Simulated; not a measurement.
**C₆H₄OTi: one molecule under many settings**

How do the results and run time of C₆H₄OTi respond when the settings are drawn wide?

Computed with an electronic-structure code, Gaussian basis. Level: the settings change from run to run.

## 1. The relaxed structure

An earlier PBE0-D4 in a triple-zeta def2 set relaxation fixed the geometry.

SMILES `C#[C][Ti]([OH])([C]#C)[C]#C`, 12 atoms, charge 0, spin multiplicity 1.

Atoms are counted from 1 here; the program's logs count them from 0.

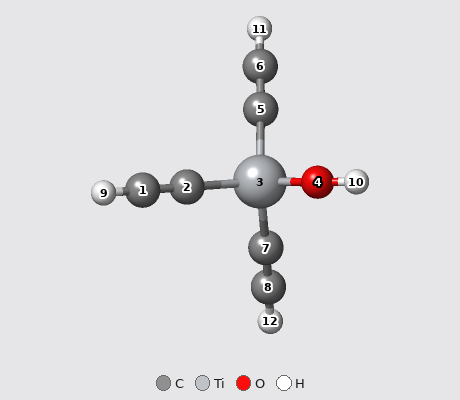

The geometry (carbon grey, titanium light grey, oxygen red, hydrogen white); atoms are numbered from 1 in the order of the file.

Geometry (Å):

```xyz
12

C    -0.8302    0.9138    2.9029
C    -0.3662    0.6853    1.8030
Ti    0.3741    0.2760   -0.0334
O     1.7839    1.2531   -0.3446
C    -1.0304    0.6564   -1.4365
C    -1.8914    0.8642   -2.2692
C     0.8732   -1.6795   -0.1483
C     1.1456   -2.8624   -0.2139
H    -1.2424    1.1097    3.8674
H     2.5362    1.5886   -0.8295
H    -2.6526    1.0423   -2.9956
H     1.3773   -3.9026   -0.2685
```

## 2. SPW92/def2-SVPD

Options: atoms shaken by 0.03 Å, a point charge of -1.00 e beside it.

in.yaml

```yaml
crystal:
  periodic: [false, false, false]
  atoms:
    - {symbol: C, position_ang: [-0.827374, 0.888783, 2.929550]}
    - {symbol: C, position_ang: [-0.350384, 0.691026, 1.820201]}
    - {symbol: Ti, position_ang: [0.380579, 0.264786, -0.021725]}
    - {symbol: O, position_ang: [1.792005, 1.232517, -0.391553]}
    - {symbol: C, position_ang: [-1.015912, 0.698298, -1.440164]}
    - {symbol: C, position_ang: [-1.876629, 0.840163, -2.270649]}
    - {symbol: C, position_ang: [0.899734, -1.707696, -0.120757]}
    - {symbol: C, position_ang: [1.151480, -2.828566, -0.258722]}
    - {symbol: H, position_ang: [-1.273373, 1.114495, 3.847211]}
    - {symbol: H, position_ang: [2.541392, 1.604356, -0.869817]}
    - {symbol: H, position_ang: [-2.700594, 1.003084, -2.974351]}
    - {symbol: H, position_ang: [1.392122, -3.903145, -0.274433]}
basis:
  gaussian: {orbitals: def2-SVPD, point_charges: [{charge: -1.00, position_ang: [6.710, -0.711, -0.945]}]}
hamiltonian: {xc: {name: SPW92}}
output: {forces: true}
```

Run with:

```sh
$ dft run in.yaml --threads 4 --pin off --events-out ev --progress --plain --max-ram 11315MiB
```

Standard output (excerpt; [...] marks lines left out):

```text
Functional definition: SPW92
  name "SPW92"
  cite "Dirac, Proc. Camb. Phil. Soc. 26, 376 (1930) doi:10.1017/S0305004100016108"
  cite "Slater, Phys. Rev. 81, 385 (1951) doi:10.1103/PhysRev.81.385"
  cite "Perdew & Wang, Phys. Rev. B 45, 13244 (1992) doi:10.1103/PhysRevB.45.13244"
[...]
1831 factors; their error is unknown
[...]
mean field -31308.04011499 eV, -1150.5492528740 hartree, gradient 1.8e-5 eV, S^2 0.000000; 0 other end points of the search recorded, 0 dependent functions left out
[...]
reference -31308.04018912 eV, -1150.5492555984 hartree; 35, 35 occupied and 174, 174 virtual orbitals, 1831 factors
Total energy: -31308.04018912 eV, -1150.5492555984 hartree
Atom 0 at    -0.827374     0.888783     2.929550 Å, force     0.205145    -0.029507    -0.591350 eV/Å
Atom 1 at    -0.350384     0.691026     1.820201 Å, force     0.522230    -0.255380    -1.137397 eV/Å
Atom 2 at     0.380579     0.264786    -0.021725 Å, force     0.741914    -0.043193    -0.336298 eV/Å
Atom 3 at     1.792005     1.232517    -0.391553 Å, force    -1.243046    -0.566202     0.444465 eV/Å
Atom 4 at    -1.015912     0.698298    -1.440164 Å, force     2.472096    -0.591790     2.403553 eV/Å
Atom 5 at    -1.876629     0.840163    -2.270649 Å, force    -2.631783     0.552633    -2.304886 eV/Å
Atom 6 at     0.899734    -1.707696    -0.120757 Å, force    -2.308098     9.554515     0.909271 eV/Å
Atom 7 at     1.151480    -2.828566    -0.258722 Å, force     2.123923    -9.516603    -0.754487 eV/Å
Atom 8 at    -1.273373     1.114495     3.847211 Å, force    -0.660444     0.280716     1.531694 eV/Å
Atom 9 at     2.541392     1.604356    -0.869817 Å, force     0.552239     0.041504    -0.177480 eV/Å
Atom 10 at    -2.700594     1.003084    -2.974351 Å, force     0.351995    -0.098326     0.184390 eV/Å
Atom 11 at     1.392122    -3.903145    -0.274433 Å, force    -0.081682     0.619694    -0.154963 eV/Å
Dipole moment:     0.468472     0.017972    -0.189337 e Å
```

Wall time 2.9 s (4 threads of Arm Neoverse V1, shared host).

Largest force 9.871 eV/Å, dipole 2.43 D.

## 3. BLYP/aug-cc-pVDZ

Options: charge +1, multiplicity 2, restricted open-shell orbitals, finite nuclei.

in.yaml

```yaml
crystal:
  periodic: [false, false, false]
  atoms:
    - {symbol: C, position_ang: [-0.830181, 0.913781, 2.902940]}
    - {symbol: C, position_ang: [-0.366223, 0.685324, 1.802975]}
    - {symbol: Ti, position_ang: [0.374055, 0.275954, -0.033382]}
    - {symbol: O, position_ang: [1.783942, 1.253104, -0.344582]}
    - {symbol: C, position_ang: [-1.030356, 0.656413, -1.436545]}
    - {symbol: C, position_ang: [-1.891424, 0.864237, -2.269178]}
    - {symbol: C, position_ang: [0.873164, -1.679461, -0.148279]}
    - {symbol: C, position_ang: [1.145615, -2.862418, -0.213888]}
    - {symbol: H, position_ang: [-1.242441, 1.109686, 3.867424]}
    - {symbol: H, position_ang: [2.536158, 1.588641, -0.829525]}
    - {symbol: H, position_ang: [-2.652553, 1.042256, -2.995596]}
    - {symbol: H, position_ang: [1.377343, -3.902619, -0.268465]}
basis:
  gaussian: {orbitals: aug-cc-pVDZ, nuclear_model: gaussian}
total_charge: 1
magnetization: {spin_polarized: false, initial_magnetization: 1}
hamiltonian: {xc: {name: BLYP}}
```

Launched as before.

Standard output (excerpt; [...] marks lines left out):

```text
Functional definition: BLYP
  name "BLYP"
  cite "Becke, Phys. Rev. A 38, 3098 (1988) doi:10.1103/PhysRevA.38.3098"
  cite "Lee, Yang & Parr, Phys. Rev. B 37, 785 (1988) doi:10.1103/PhysRevB.37.785"
[...]
2307 factors; their error is unknown
[...]
mean field -31436.33321991 eV, -1155.2639375198 hartree, gradient 1.9e-6 eV, S^2 0.750000; 10 other end points of the search recorded, 0 dependent functions left out
reference -31436.33376568 eV, -1155.2639575765 hartree; 35, 34 occupied and 221, 222 virtual orbitals, 2307 factors
Total energy: -31436.33376568 eV, -1155.2639575765 hartree
```

Wall time 2.4 min (4 threads of Arm Neoverse V1, shared host); peak memory 1.4 GiB.

## 4. HSE06/def2-TZVP

Options: atoms shaken by 0.08 Å, a point charge of 0.50 e beside it.

in.yaml

```yaml
crystal:
  periodic: [false, false, false]
  atoms:
    - {symbol: C, position_ang: [-1.009974, 0.883242, 2.806848]}
    - {symbol: C, position_ang: [-0.299151, 0.677765, 1.837802]}
    - {symbol: Ti, position_ang: [0.298015, 0.340697, -0.052637]}
    - {symbol: O, position_ang: [1.841176, 1.286183, -0.398880]}
    - {symbol: C, position_ang: [-1.048784, 0.529397, -1.416702]}
    - {symbol: C, position_ang: [-1.943881, 0.885083, -2.340288]}
    - {symbol: C, position_ang: [0.895528, -1.647386, -0.120918]}
    - {symbol: C, position_ang: [1.145269, -2.745446, -0.337696]}
    - {symbol: H, position_ang: [-1.225667, 1.112311, 3.800212]}
    - {symbol: H, position_ang: [2.443951, 1.495222, -0.835626]}
    - {symbol: H, position_ang: [-2.616270, 0.968872, -2.917525]}
    - {symbol: H, position_ang: [1.365149, -3.959686, -0.323815]}
basis:
  gaussian: {orbitals: def2-TZVP, point_charges: [{charge: 0.50, position_ang: [6.478, -0.264, -0.020]}]}
hamiltonian: {xc: {name: HSE06}}
output: {forces: true}
```

Same command.

Standard output (excerpt; [...] marks lines left out):

```text
Functional definition: HSE06
  name "HSE06"
  cite "Heyd, Scuseria & Ernzerhof, J. Chem. Phys. 118, 8207 (2003) doi:10.1063/1.1564060"
  cite "Krukau, Vydrov, Izmaylov & Scuseria, J. Chem. Phys. 125, 224106 (2006) doi:10.1063/1.2404663"
  cite "Heyd & Scuseria, J. Chem. Phys. 120, 7274 (2004) doi:10.1063/1.1668634"
  cite "Ernzerhof & Perdew, J. Chem. Phys. 109, 3313 (1998) doi:10.1063/1.476928"
  cite "Perdew, Burke & Ernzerhof, Phys. Rev. Lett. 77, 3865 (1996) doi:10.1103/PhysRevLett.77.3865"
  parent pbe
[...]
  # The whole range is PBE's own exchange, as in plane waves. The composition of these papers is wPBEh.
[...]
1873 factors; their error is unknown
129 factors; integrals over basis functions are off by at most 2.5e-7 eV
[...]
Atom 2 at     0.298015     0.340697    -0.052637 Å, force     3.526020    -0.214924     0.744678 eV/Å
Atom 3 at     1.841176     1.286183    -0.398880 Å, force   -16.736857    -6.155157    11.343540 eV/Å
Atom 4 at    -1.048784     0.529397    -1.416702 Å, force    -6.648640     2.672596    -6.806227 eV/Å
Atom 5 at    -1.943881     0.885083    -2.340288 Å, force    14.493894    -3.788346    13.687418 eV/Å
Atom 6 at     0.895528    -1.647386    -0.120918 Å, force    -2.201268     9.045305     1.228413 eV/Å
Atom 7 at     1.145269    -2.745446    -0.337696 Å, force     2.596045   -12.490276    -0.961602 eV/Å
Atom 8 at    -1.225667     1.112311     3.800212 Å, force    -0.882662     0.205393     1.021528 eV/Å
Atom 9 at     2.443951     1.495222    -0.835626 Å, force    14.994841     5.287935   -11.034982 eV/Å
Atom 10 at    -2.616270     0.968872    -2.917525 Å, force    -9.032181     1.383584    -7.930606 eV/Å
Atom 11 at     1.365149    -3.959686    -0.323815 Å, force    -0.716480     4.174221    -0.307888 eV/Å
Dipole moment:    -0.328359     0.087475    -0.202498 e Å
```

Run time: 11 s. Hardware: 4 threads of Arm Neoverse V1, shared host; peak memory 1.1 GiB.

Largest force 21.135 eV/Å, dipole 1.90 D.

## 5. wB97X/cc-pVTZ-DK

Set apart from the defaults: finite nuclei.

in.yaml

```yaml
crystal:
  periodic: [false, false, false]
  atoms:
    - {symbol: C, position_ang: [-0.830181, 0.913781, 2.902940]}
    - {symbol: C, position_ang: [-0.366223, 0.685324, 1.802975]}
    - {symbol: Ti, position_ang: [0.374055, 0.275954, -0.033382]}
    - {symbol: O, position_ang: [1.783942, 1.253104, -0.344582]}
    - {symbol: C, position_ang: [-1.030356, 0.656413, -1.436545]}
    - {symbol: C, position_ang: [-1.891424, 0.864237, -2.269178]}
    - {symbol: C, position_ang: [0.873164, -1.679461, -0.148279]}
    - {symbol: C, position_ang: [1.145615, -2.862418, -0.213888]}
    - {symbol: H, position_ang: [-1.242441, 1.109686, 3.867424]}
    - {symbol: H, position_ang: [2.536158, 1.588641, -0.829525]}
    - {symbol: H, position_ang: [-2.652553, 1.042256, -2.995596]}
    - {symbol: H, position_ang: [1.377343, -3.902619, -0.268465]}
basis:
  gaussian: {orbitals: cc-pVTZ-DK, nuclear_model: gaussian}
hamiltonian: {xc: {name: wB97X}}
```

Same command.

Standard output (excerpt; [...] marks lines left out):

```text
Functional definition: wB97X
  name "wB97X"
  cite "Chai & Head-Gordon, J. Chem. Phys. 128, 084106 (2008) doi:10.1063/1.2834918"
  cite "Becke, J. Chem. Phys. 107, 8554 (1997) doi:10.1063/1.475007"
[...]
  # The coefficients of nought are those of the uniform gas.
[...]
      + exact_x_lr(omega)
[...]
      + integral(e_c_pw_opposite_spin*poly(b97_u_opposite, 1, cos1, cos2, cos3, cos4))
1954 factors; their error is unknown
440 factors; integrals over basis functions are off by at most 1.3e-5 eV
[...]
mean field -31568.45933182 eV, -1160.1194825740 hartree, gradient 2.1e-5 eV, S^2 0.000000; 0 other end points of the search recorded, 0 dependent functions left out
reference -31568.45927479 eV, -1160.1194804783 hartree; 35, 35 occupied and 299, 299 virtual orbitals, 1954 factors
Total energy: -31568.45927479 eV, -1160.1194804783 hartree
Relativity: scalar
```

It took 19 s on 4 threads of Arm Neoverse V1, shared host; peak memory 1.2 GiB.

## 6. MP2/def2-TZVPD

Edit in.yaml of step 5 so:

```diff
@@ -16,3 +16,4 @@
 basis:
-  gaussian: {orbitals: cc-pVTZ-DK, nuclear_model: gaussian}
-hamiltonian: {xc: {name: wB97X}}
+  gaussian: {orbitals: def2-TZVPD}
+hamiltonian: {xc: {name: HF}}
+correlation: {method: mp2}
```

Launched as before.

Standard output:

```text
Functional definition: HF
  name "HF"
  cite "Fock, Z. Phys. 61, 126 (1930) doi:10.1007/BF01340294"
  parent pbe
  exchange = exact_x
  correlation = 0
2368 factors; integrals over basis functions are off by at most 9.9e-4 eV
mean field evaluation 1: about -31358.5140 eV, gradient 6.9e1 eV
mean field evaluation 2: about -31358.7044 eV, gradient 6.8e1 eV
mean field evaluation 4: about -31368.3881 eV, gradient 1.3e1 eV
mean field evaluation 8: about -31368.8656 eV, gradient 4.7e-1 eV
mean field evaluation 16: about -31368.8745 eV, gradient 2.0e-6 eV
mean field -31368.87452341 eV, -1152.7848761486 hartree, gradient 2.0e-6 eV, S^2 0.000000; 2 other end points of the search recorded, 0 dependent functions left out
12 core orbitals not correlated: weight in the atoms' cores, before any rotation towards them, 1.000 or more for the frozen orbitals, at most 0.000 for the correlated occupied ones
reference -31368.87452341 eV, -1152.7848761486 hartree; 23, 23 occupied and 311, 311 virtual orbitals, 2368 factors
second order -41.33165744 eV of doubles, -0.00000000 eV of singles
Total energy: -31410.20618086 eV, -1154.3037865441 hartree
```

It took 28 s on 4 threads of Arm Neoverse V1, shared host; peak memory 1.6 GiB.

(Part 1 of 2 ends here.)
